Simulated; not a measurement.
# SiN+ (singlet): one geometry, many settings

What do other methods and options give for SiN+ (singlet) at this geometry, and how long do they take?

The runs use an electronic-structure code, Gaussian basis; the settings change from run to run.

12 further runs of the same task are left out: 7 that didn't finish, 5 set aside as unsound or not needed. Runs told in other sessions of the task aren't counted.

### 1 The geometry

The geometry is a PBE0/def2-TZVP stationary point (not a proven minimum) of the parent state, kept for this charge and spin.

2 atoms, charge 1, spin multiplicity 1.

Atoms are counted from 1 here; the program's logs count them from 0.

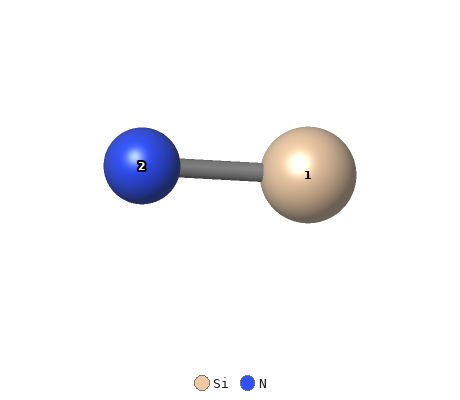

The geometry (silicon light orange, nitrogen blue); atoms are numbered from 1 in the order of the file.

Coordinates:

```
Si    0.0000    0.0000    0.0000
N     0.0000    0.0000    1.7854
```

### 2 CASSCF(2,6)/6-31G*

in.yaml

```yaml
crystal:
  periodic: [false, false, false]
  atoms:
    - {symbol: Si, position_ang: [0.000000, 0.000000, 0.000000]}
    - {symbol: N, position_ang: [0.000000, 0.000000, 1.785400]}
basis:
  gaussian: {orbitals: "6-31G*"}
total_charge: 1
correlation: {active_space: {window: {electrons: 2, orbitals: 6}, states: [{multiplicity: 1, weights: [1, 0.5]}], root: 0}}
output: {forces: true}
```

Started as:

```sh
> dft run in.yaml --threads 1 --pin off --events-out ev --progress --plain --max-ram 2393MiB
```

What it wrote:

```text
Functional definition: HF
  name "HF"
  cite "Fock, Z. Phys. 61, 126 (1930) doi:10.1007/BF01340294"
  parent pbe
  exchange = exact_x
  correlation = 0
536 factors; integrals over basis functions are off by at most 1.2e-7 eV
mean field evaluation 1: about -9308.2586 eV, gradient 7.9e1 eV
mean field evaluation 2: about -9308.2621 eV, gradient 7.9e1 eV
mean field evaluation 4: about -9326.2657 eV, gradient 1.5e1 eV
mean field evaluation 8: about -9327.9043 eV, gradient 5.5e-1 eV
mean field evaluation 16: about -9328.1040 eV, gradient 1.5e0 eV
mean field evaluation 32: about -9327.9048 eV, gradient 6.9e-2 eV
mean field evaluation 64: about -9330.0088 eV, gradient 1.2e-6 eV
mean field evaluation 96: about -9322.7399 eV, gradient 1.7e1 eV
mean field evaluation 128: about -9327.8986 eV, gradient 6.8e-2 eV
mean field -9330.00879479 eV, -342.8714991016 hartree, gradient 2.1e-6 eV, S^2 0.000000; 9 other end points of the search recorded, 0 dependent functions left out
reference -9330.00879479 eV, -342.8714991016 hartree; 10, 10 occupied and 24, 24 virtual orbitals, 536 factors
state -9331.17114546 eV, -342.9142147007 hartree
state -9331.11982042 eV, -342.9123285403 hartree
the calculation of the forces begins
Total energy: -9331.17114546 eV, -342.9142147007 hartree
Atom 0 at     0.000000     0.000000     0.000000 Å, force     0.000000    -0.000000     0.669509 eV/Å
Atom 1 at     0.000000     0.000000     1.785400 Å, force    -0.000000     0.000000    -0.669509 eV/Å
Dipole moment:    -0.000000    -0.000000    -0.540174 e Å
```

It took 3.3 s on 1 thread of Arm Neoverse V2, shared host.

From the report: 36 determinants; active occupations (of the averaged states) 0.99, 0.98, 0.01, 0.01, 0.00, 0.00.

### 3 NEVPT4(SD)(6,6)/cc-pVDZ

in.yaml

```yaml
crystal:
  periodic: [false, false, false]
  atoms:
    - {symbol: Si, position_ang: [0.000000, 0.000000, 0.000000]}
    - {symbol: N, position_ang: [0.000000, 0.000000, 1.785400]}
basis:
  gaussian: {orbitals: cc-pVDZ}
total_charge: 1
hamiltonian: {pseudopotentials: {relativity: scalar}}
correlation: {method: fic_nevpt4_sd, electrons: valence, active_space: {window: {electrons: 6, orbitals: 6}}}
```

The command is unchanged.

What it wrote:

```text
Functional definition: HF
  name "HF"
  cite "Fock, Z. Phys. 61, 126 (1930) doi:10.1007/BF01340294"
  parent pbe
  exchange = exact_x
  correlation = 0
321 factors; integrals over basis functions are off by at most 6.2e-4 eV
mean field evaluation 1: about -9324.8654 eV, gradient 7.7e1 eV
mean field evaluation 2: about -9324.8681 eV, gradient 7.7e1 eV
mean field evaluation 4: about -9342.5623 eV, gradient 1.4e1 eV
mean field evaluation 8: about -9344.0898 eV, gradient 4.7e-1 eV
mean field evaluation 16: about -9344.2847 eV, gradient 1.5e0 eV
mean field evaluation 32: about -9344.0910 eV, gradient 3.1e-3 eV
mean field evaluation 64: about -9344.0910 eV, gradient 1.3e-4 eV
mean field evaluation 96: about -9333.5022 eV, gradient 1.6e1 eV
mean field evaluation 128: about -9346.0923 eV, gradient 1.7e-6 eV
mean field -9346.09225467 eV, -343.4625553503 hartree, gradient 1.7e-6 eV, S^2 0.000000; 9 other end points of the search recorded, 0 dependent functions left out; unrestricted orbitals would lower it
reference -9346.09225467 eV, -343.4625553503 hartree; 10, 10 occupied and 22, 22 virtual orbitals, 321 factors
state -9348.34581606 eV, -343.5453722040 hartree
state -9348.34581606 eV, -343.5453722040 hartree; corrected -9351.80293295 eV, -343.6724189064 hartree
state -9347.80582234 eV, -343.5255278008 hartree
state -9347.80582234 eV, -343.5255278008 hartree; corrected -9352.09697301 eV, -343.6832246791 hartree
state -9347.80582234 eV, -343.5255278008 hartree; corrected -9352.09697301 eV, -343.6832246791 hartree
state -9348.25645108 eV, -343.5420881013 hartree
state -9348.25645108 eV, -343.5420881013 hartree; corrected -9352.05976692 eV, -343.6818573807 hartree
state -9347.80582234 eV, -343.5255278008 hartree; corrected -9352.09697301 eV, -343.6832246791 hartree
the orbitals are reached from a further start. From the first start the search ends at -9348.34538872 eV, -343.5453564994 hartree
WARN: the results are in doubt because another end's mean lies 0.540 eV lower, and its corrected mean 0.294 eV higher
Total energy: -9352.09697301 eV, -343.6832246791 hartree
Relativity: scalar
In doubt: another end's mean lies 0.540 eV lower, and its corrected mean 0.294 eV higher
```

It took 2.4 s on 1 thread of Arm Neoverse V2, shared host.

From the report: 96 determinants; active occupations 2.00, 1.90, 1.00, 1.00, 0.05, 0.05. Mind the lines of doubt at the end of the log.

### 4 MRCISD+Q(relaxed)(2,2)/cc-pVDZ

in.yaml

```yaml
crystal:
  periodic: [false, false, false]
  atoms:
    - {symbol: Si, position_ang: [0.000000, 0.000000, 0.000000]}
    - {symbol: N, position_ang: [0.000000, 0.000000, 1.785400]}
basis:
  gaussian: {orbitals: cc-pVDZ}
total_charge: 1
correlation: {method: fic_mrcisd_q_relaxed, electrons: outside_noble_gas, active_space: {window: {electrons: 2, orbitals: 2}}}
```

Same command.

What it wrote:

```text
Functional definition: HF
  name "HF"
  cite "Fock, Z. Phys. 61, 126 (1930) doi:10.1007/BF01340294"
  parent pbe
  exchange = exact_x
  correlation = 0
321 factors; integrals over basis functions are off by at most 6.2e-4 eV
mean field evaluation 1: about -9309.2259 eV, gradient 7.7e1 eV
mean field evaluation 2: about -9309.2287 eV, gradient 7.7e1 eV
mean field evaluation 4: about -9327.0067 eV, gradient 1.4e1 eV
mean field evaluation 8: about -9328.5545 eV, gradient 4.8e-1 eV
mean field evaluation 16: about -9328.7496 eV, gradient 1.5e0 eV
mean field evaluation 32: about -9328.5559 eV, gradient 3.4e-3 eV
mean field evaluation 64: about -9328.5559 eV, gradient 1.2e-4 eV
mean field evaluation 96: about -9317.9594 eV, gradient 1.6e1 eV
mean field evaluation 128: about -9328.5559 eV, gradient 1.8e-5 eV
mean field -9330.55665507 eV, -342.8916325952 hartree, gradient 1.7e-6 eV, S^2 0.000000; 9 other end points of the search recorded, 0 dependent functions left out; unrestricted orbitals would lower it
reference -9330.55665507 eV, -342.8916325952 hartree; 10, 10 occupied and 22, 22 virtual orbitals, 321 factors
state -9331.28603331 eV, -342.9184367514 hartree
contracted CI cycle   1: correlation 0.00000000 eV, 0.0000000000 hartree, residual 1.86e1 eV
contracted CI cycle   2: correlation -4.73619782 eV, -0.1740520594 hartree, residual 2.80e0 eV
contracted CI cycle   3: correlation -4.91377983 eV, -0.1805780779 hartree, residual 1.07e0 eV
contracted CI cycle   4: correlation -4.93795500 eV, -0.1814664992 hartree, residual 3.99e-1 eV
contracted CI cycle   5: correlation -4.94216444 eV, -0.1816211932 hartree, residual 1.63e-1 eV
contracted CI cycle   6: correlation -4.94280177 eV, -0.1816446145 hartree, residual 5.92e-2 eV
contracted CI cycle   7: correlation -4.94287279 eV, -0.1816472248 hartree, residual 1.94e-2 eV
contracted CI cycle   8: correlation -4.94288053 eV, -0.1816475090 hartree, residual 6.19e-3 eV
contracted CI cycle   9: correlation -4.94288148 eV, -0.1816475438 hartree, residual 2.68e-3 eV
contracted CI cycle  10: correlation -4.94288170 eV, -0.1816475520 hartree, residual 1.52e-3 eV
contracted CI cycle  11: correlation -4.94288176 eV, -0.1816475542 hartree, residual 5.47e-4 eV
contracted CI cycle   1: correlation 0.00000000 eV, 0.0000000000 hartree, residual 1.86e1 eV
contracted CI cycle   2: correlation -4.73619782 eV, -0.1740520594 hartree, residual 2.80e0 eV
contracted CI cycle   3: correlation -4.91377983 eV, -0.1805780779 hartree, residual 1.07e0 eV
contracted CI cycle   4: correlation -4.93795500 eV, -0.1814664992 hartree, residual 3.99e-1 eV
contracted CI cycle   5: correlation -4.94216444 eV, -0.1816211932 hartree, residual 1.63e-1 eV
contracted CI cycle   6: correlation -4.94280177 eV, -0.1816446145 hartree, residual 5.92e-2 eV
contracted CI cycle   7: correlation -4.94287279 eV, -0.1816472248 hartree, residual 1.94e-2 eV
contracted CI cycle   8: correlation -4.94288053 eV, -0.1816475090 hartree, residual 6.19e-3 eV
contracted CI cycle   9: correlation -4.94288148 eV, -0.1816475438 hartree, residual 2.68e-3 eV
contracted CI cycle  10: correlation -4.94288170 eV, -0.1816475520 hartree, residual 1.52e-3 eV
contracted CI cycle  11: correlation -4.94288176 eV, -0.1816475542 hartree, residual 5.47e-4 eV
state -9331.28603331 eV, -342.9184367514 hartree; corrected -9336.74932621 eV, -343.1192090621 hartree
state -9331.08864600 eV, -342.9111829013 hartree
contracted CI cycle   1: correlation 0.00000000 eV, 0.0000000000 hartree, residual 1.80e1 eV
contracted CI cycle   2: correlation -4.53903911 eV, -0.1668066108 hartree, residual 3.82e0 eV
contracted CI cycle   3: correlation -4.80321192 eV, -0.1765147822 hartree, residual 1.59e0 eV
contracted CI cycle   4: correlation -4.85728860 eV, -0.1785020638 hartree, residual 6.91e-1 eV
contracted CI cycle   5: correlation -4.87040752 eV, -0.1789841752 hartree, residual 4.10e-1 eV
contracted CI cycle   6: correlation -4.87653612 eV, -0.1792093971 hartree, residual 3.05e-1 eV
contracted CI cycle   7: correlation -4.87961214 eV, -0.1793224385 hartree, residual 2.07e-1 eV
contracted CI cycle   8: correlation -4.88075122 eV, -0.1793642989 hartree, residual 1.28e-1 eV
contracted CI cycle   9: correlation -4.88120941 eV, -0.1793811372 hartree, residual 7.83e-2 eV
contracted CI cycle  10: correlation -4.88141192 eV, -0.1793885793 hartree, residual 5.01e-2 eV
contracted CI cycle  11: correlation -4.88149008 eV, -0.1793914515 hartree, residual 2.88e-2 eV
contracted CI cycle  12: correlation -4.88151525 eV, -0.1793923767 hartree, residual 1.65e-2 eV
contracted CI cycle  13: correlation -4.88152335 eV, -0.1793926743 hartree, residual 9.52e-3 eV
contracted CI cycle  14: correlation -4.88152617 eV, -0.1793927779 hartree, residual 5.60e-3 eV
contracted CI cycle  15: correlation -4.88152699 eV, -0.1793928079 hartree, residual 2.74e-3 eV
contracted CI cycle  16: correlation -4.88152714 eV, -0.1793928136 hartree, residual 1.12e-3 eV
state -9331.08864600 eV, -342.9111829013 hartree; corrected -9336.53805785 eV, -343.1114450930 hartree
state -9331.28603331 eV, -342.9184367514 hartree; corrected -9336.74932621 eV, -343.1192090621 hartree
state -9331.10366595 eV, -342.9117348746 hartree
contracted CI cycle   1: correlation 0.00000000 eV, 0.0000000000 hartree, residual 1.84e1 eV
contracted CI cycle   2: correlation -4.53477649 eV, -0.1666499621 hartree, residual 3.29e0 eV
contracted CI cycle   3: correlation -4.78822894 eV, -0.1759641680 hartree, residual 1.46e0 eV
contracted CI cycle   4: correlation -4.83452767 eV, -0.1776656149 hartree, residual 5.54e-1 eV
contracted CI cycle   5: correlation -4.84456314 eV, -0.1780344116 hartree, residual 3.43e-1 eV
contracted CI cycle   6: correlation -4.84904893 eV, -0.1781992612 hartree, residual 2.45e-1 eV
contracted CI cycle   7: correlation -4.85097944 eV, -0.1782702064 hartree, residual 1.42e-1 eV
contracted CI cycle   8: correlation -4.85159041 eV, -0.1782926589 hartree, residual 7.48e-2 eV
contracted CI cycle   9: correlation -4.85175042 eV, -0.1782985393 hartree, residual 3.93e-2 eV
contracted CI cycle  10: correlation -4.85179613 eV, -0.1783002191 hartree, residual 2.18e-2 eV
contracted CI cycle  11: correlation -4.85181247 eV, -0.1783008196 hartree, residual 1.33e-2 eV
contracted CI cycle  12: correlation -4.85181879 eV, -0.1783010517 hartree, residual 8.37e-3 eV
contracted CI cycle  13: correlation -4.85182103 eV, -0.1783011343 hartree, residual 4.78e-3 eV
contracted CI cycle  14: correlation -4.85182187 eV, -0.1783011650 hartree, residual 2.85e-3 eV
contracted CI cycle  15: correlation -4.85182209 eV, -0.1783011733 hartree, residual 1.29e-3 eV
state -9331.10366595 eV, -342.9117348746 hartree; corrected -9336.50403253 eV, -343.1101946856 hartree
state -9331.28603331 eV, -342.9184367514 hartree; corrected -9336.74932621 eV, -343.1192090621 hartree
1 active orbitals were swapped for others, from the solution at -9331.08864553 eV, -342.9111828842 hartree to that at -9331.28603331 eV, -342.9184367514 hartree; typed "places" are swapped only where nearly empty or full, and so, without "given_window_search", are "orbital_numbers", "shells" and a window whose orbitals a file names under [Active]
Total energy: -9336.74932621 eV, -343.1192090621 hartree
```

It took 1.4 s on 1 thread of Arm Neoverse V2, shared host.

From the report: 2 determinants; active occupations 1.00, 1.00.

### 5 CASCI(4,4)/cc-pVDZ

in.yaml

```yaml
crystal:
  periodic: [false, false, false]
  atoms:
    - {symbol: Si, position_ang: [0.000000, 0.000000, 0.000000]}
    - {symbol: N, position_ang: [0.000000, 0.000000, 1.785400]}
basis:
  gaussian: {orbitals: cc-pVDZ, fitting: {mean_field: def2-universal-jkfit}}
total_charge: 1
correlation: {active_space: {window: {electrons: 4, orbitals: 4}, fixed_orbitals: true}}
```

The command is unchanged.

What it wrote:

```text
Functional definition: HF
  name "HF"
  cite "Fock, Z. Phys. 61, 126 (1930) doi:10.1007/BF01340294"
  parent pbe
  exchange = exact_x
  correlation = 0
205 factors; integrals over basis functions are off by at most 1.8e-2 eV
mean field evaluation 1: about -9309.2276 eV, gradient 7.7e1 eV
mean field evaluation 2: about -9242.9753 eV, gradient 1.4e2 eV
mean field evaluation 4: about -9328.1900 eV, gradient 4.0e0 eV
mean field evaluation 8: about -9328.5552 eV, gradient 5.3e-2 eV
mean field evaluation 16: about -9330.5565 eV, gradient 6.9e-2 eV
mean field evaluation 32: about -9326.5127 eV, gradient 1.4e1 eV
mean field evaluation 64: about -9330.4004 eV, gradient 6.0e0 eV
mean field evaluation 96: about -9328.5553 eV, gradient 3.4e-2 eV
mean field -9330.55651954 eV, -342.8916276146 hartree, gradient 6.2e-7 eV, S^2 0.000000; 9 other end points of the search recorded, 0 dependent functions left out
reference -9330.55651954 eV, -342.8916276146 hartree; 10, 10 occupied and 22, 22 virtual orbitals, 205 factors
state -9330.82848922 eV, -342.9016223160 hartree
Total energy: -9330.82848922 eV, -342.9016223160 hartree
```

It took 0.3 s on 1 thread of Arm Neoverse V2, shared host.

From the report: 10 determinants; active occupations 1.98, 1.97, 0.02, 0.02.

[end of part 1 of 2]
